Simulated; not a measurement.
# GePH₃ (triplet): one geometry, many settings

Aim: run GePH₃ (triplet) at one geometry under a spread of methods and options, and see what each costs and gives.

Program: an electronic-structure code, Gaussian basis. Level of theory: the settings change from run to run. These are calculated values, not measurements.

28 further runs of the same task are left out: 13 that didn't finish, 15 set aside as unsound or not needed.

**1. What is computed**

The geometry is a PBE0/def2-TZVP stationary point (not a proven minimum). No spin-orbit coupling is included. The filled d shell of Ge may be among the frozen orbitals whatever the setting's name suggests; the logs give the count.

5 atoms, charge 0, spin multiplicity 3.

Atoms are counted from 1 here; the program's logs count them from 0.

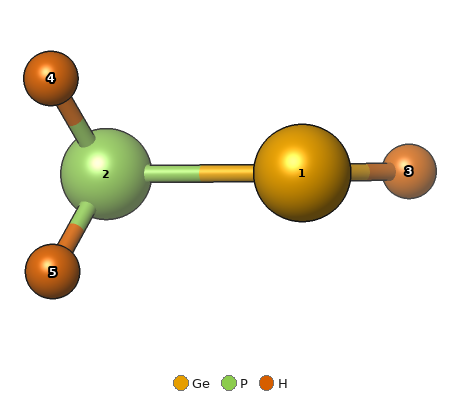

The geometry (germanium amber, phosphorus green, hydrogen orange); atoms are numbered from 1 in the order of the file.

**2. BCCD(T) on ROHF/STO-3G**

in.yaml reads:

```yaml
crystal:
  periodic: [false, false, false]
  atoms:
    - {symbol: Ge, position_ang: [0.000000, 0.059201, 0.707611]}
    - {symbol: P, position_ang: [0.000000, -0.146566, -1.583698]}
    - {symbol: H, position_ang: [0.000000, -1.295377, 1.470772]}
    - {symbol: H, position_ang: [1.039454, 0.766426, -1.900032]}
    - {symbol: H, position_ang: [-1.039454, 0.766426, -1.900032]}
basis:
  gaussian: {orbitals: STO-3G, fitting: {mean_field: def2-universal-jkfit}}
magnetization: {spin_polarized: false, initial_magnetization: 2}
correlation: {method: bccd_t, electrons: valence}
accuracy: high
```

Run with:

```bash
> dft run in.yaml --threads 1 --pin off --events-out ev --progress --plain --max-ram 2393MiB
```

The program printed, shortened:

```text
Functional definition: HF
  name "HF"
  cite "Fock, Z. Phys. 61, 126 (1930) doi:10.1007/BF01340294"
  parent pbe
[...]
448 factors; integrals over basis functions are off by at most 1.6e-2 eV
[...]
mean field -65044.31436593 eV, -2390.3344643280 hartree, gradient 1.6e-8 eV, S^2 2.000000; 1 other end points of the search recorded, 0 dependent functions left out
[...]
14 core orbitals not correlated: weight in the atoms' cores, before any rotation towards them, 1.000 or more for the frozen orbitals, at most 0.000 for the correlated occupied ones
reference -65044.31436593 eV, -2390.3344643280 hartree; 12, 10 occupied and 4, 6 virtual orbitals, 448 factors
second order -1.50007084 eV of doubles, -0.01176264 eV of singles
cycle   1  -1.98107759 eV  change   -4.7e-1 eV  update   6.5e-2
[...]
cycle  25  -2.26222997 eV  change  -8.4e-10 eV  update   2.1e-9
perturbative correction -0.01953153 eV, -0.0007177704 hartree
Total energy: -65046.59612742 eV, -2390.4183175163 hartree
```

Wall time 2.1 s (1 thread of AMD EPYC, shared host).

From the report: correlation -2.2818 eV; largest double amplitude 0.07.

**3. CASSCF(12,7)/STO-3G**

Changes to in.yaml since step 2:

```diff
@@ -9,5 +9,7 @@
 basis:
-  gaussian: {orbitals: STO-3G, fitting: {mean_field: def2-universal-jkfit}}
+  gaussian: {orbitals: STO-3G}
 magnetization: {spin_polarized: false, initial_magnetization: 2}
-correlation: {method: bccd_t, electrons: valence}
+hamiltonian: {pseudopotentials: {relativity: scalar}}
+correlation: {active_space: {window: {electrons: 12, orbitals: 7}}}
 accuracy: high
+scf: {lower_state_search: light}
```

Same command.

The program printed:

```text
Functional definition: HF
  name "HF"
  cite "Fock, Z. Phys. 61, 126 (1930) doi:10.1007/BF01340294"
  parent pbe
  exchange = exact_x
  correlation = 0
448 factors; integrals over basis functions are off by at most 9.7e-9 eV
mean field evaluation 1: about -65517.7755 eV, gradient 6.9e0 eV
mean field evaluation 2: about -65517.8108 eV, gradient 6.9e0 eV
mean field evaluation 4: about -65518.6279 eV, gradient 1.5e0 eV
mean field evaluation 8: about -65518.7049 eV, gradient 3.4e-3 eV
mean field -65518.70491014 eV, -2407.7679952744 hartree, gradient 2.1e-8 eV, S^2 2.000000; 1 other end points of the search recorded, 0 dependent functions left out
reference -65518.70491014 eV, -2407.7679952744 hartree; 26, 24 occupied and 4, 6 virtual orbitals, 448 factors
state -65518.70653687 eV, -2407.7680550558 hartree
Total energy: -65518.70653687 eV, -2407.7680550558 hartree
Relativity: scalar
```

Run time: 3 s. Hardware: 1 thread of AMD EPYC, shared host.

From the report: 49 determinants; active occupations 2.00, 2.00, 2.00, 2.00, 2.00, 1.00, 1.00.

**4. HF/cc-pVDZ**

Changes to in.yaml since step 3:

```diff
@@ -9,7 +9,6 @@
 basis:
-  gaussian: {orbitals: STO-3G}
-magnetization: {spin_polarized: false, initial_magnetization: 2}
-hamiltonian: {pseudopotentials: {relativity: scalar}}
-correlation: {active_space: {window: {electrons: 12, orbitals: 7}}}
-accuracy: high
+  gaussian: {orbitals: cc-pVDZ}
+magnetization: {spin_polarized: true, initial_magnetization: 2}
+hamiltonian: {xc: hf}
 scf: {lower_state_search: light}
+output: {forces: true, orbitals: {seedname: orbitals}}
```

Same command.

The program printed, shortened:

```text
Functional definition: HF
  name "HF"
  cite "Fock, Z. Phys. 61, 126 (1930) doi:10.1007/BF01340294"
  parent pbe
[...]
651 factors; integrals over basis functions are off by at most 1.2e-3 eV
[...]
mean field -65790.83188680 eV, -2417.7684772123 hartree, gradient 2.4e-5 eV, S^2 2.017512; 0 other end points of the search recorded, 0 dependent functions left out
[...]
reference -65790.83188680 eV, -2417.7684772123 hartree; 26, 24 occupied and 34, 36 virtual orbitals, 651 factors
Total energy: -65790.83188680 eV, -2417.7684772123 hartree
Atom 0 at     0.000000     0.059201     0.707611 Å, force     0.000000    -0.239498     0.526408 eV/Å
Atom 1 at     0.000000    -0.146566    -1.583698 Å, force    -0.000000     0.205355    -0.567697 eV/Å
Atom 2 at     0.000000    -1.295377     1.470772 Å, force    -0.000000     0.246470    -0.060736 eV/Å
Atom 3 at     1.039454     0.766426    -1.900032 Å, force     0.022862    -0.106164     0.051012 eV/Å
Atom 4 at    -1.039454     0.766426    -1.900032 Å, force    -0.022862    -0.106164     0.051012 eV/Å
Dipole moment:     0.000000     0.182241    -0.034859 e Å
```

Run time: 2.6 s. Hardware: 1 thread of AMD EPYC, shared host.

From the report: ⟨S²⟩ of the determinant 2.018 (pure triplet: 2.00).

**5. BCCD on UHF/cc-pVDZ**

Changes to in.yaml since step 4:

```diff
@@ -11,4 +11,2 @@
 magnetization: {spin_polarized: true, initial_magnetization: 2}
-hamiltonian: {xc: hf}
-scf: {lower_state_search: light}
-output: {forces: true, orbitals: {seedname: orbitals}}
+correlation: {method: bccd, electrons: outside_noble_gas}
```

Same command.

The program printed, shortened:

```text
Functional definition: HF
  name "HF"
  cite "Fock, Z. Phys. 61, 126 (1930) doi:10.1007/BF01340294"
  parent pbe
[...]
651 factors; integrals over basis functions are off by at most 1.2e-3 eV
[...]
mean field -65790.83188680 eV, -2417.7684772123 hartree, gradient 2.0e-6 eV, S^2 2.017512; 0 other end points of the search recorded, 0 dependent functions left out
19 core orbitals not correlated: weight in the atoms' cores, before any rotation towards them, 1.000 or more for the frozen orbitals, at most 0.000 for the correlated occupied ones
reference -65790.83188680 eV, -2417.7684772123 hartree; 7, 5 occupied and 34, 36 virtual orbitals, 651 factors
second order -5.07933113 eV of doubles, -0.00000000 eV of singles
cycle   1  -5.84065741 eV  change   -7.6e-1 eV  update   7.3e-2
[...]
cycle  12  -6.12537911 eV  change   -2.7e-6 eV  update   8.5e-6
Total energy: -65796.95726590 eV, -2417.9935807425 hartree
```

It took 5.5 s on 1 thread of AMD EPYC, shared host.

From the report: ⟨S²⟩ of the determinant 2.018 (pure triplet: 2.00); correlation -6.1254 eV; largest double amplitude 0.04.

**6. All runs side by side**

Where basis and cores are those of an earlier UCCSDT(Q)/cc-pVDZ run (-65797.1953 eV), and the state is the same kind, the miss against it is given.

```tsv
level	correlated	functions	energy (eV)	from UCCSDT(Q) (meV)	time
BCCD(T) on ROHF/STO-3G	valence	30	-65046.5961		2.1 s
CASSCF(12,7)/STO-3G (relativity set)		30	-65518.7065		3 s
HF/cc-pVDZ		60	-65790.8319	6363.4	2.6 s
BCCD on UHF/cc-pVDZ	outside noble gas	60	-65796.9573	238.1	5.5 s
```

**7. What came out**

| quantity | value |
| --- | --- |
| runs | 4 |
| quickest | BCCD(T) on ROHF/STO-3G, 2.1 s |
| slowest | BCCD on UHF/cc-pVDZ, 5.5 s |

What this shows: Total energies in different bases, with other cores or another treatment of relativity can't be set against each other. BCCD on UHF/cc-pVDZ took 3 times as long as BCCD(T) on ROHF/STO-3G; the jobs differ in more than the method. Hartree-Fock, CASSCF and CASCI lack dynamic correlation by design.
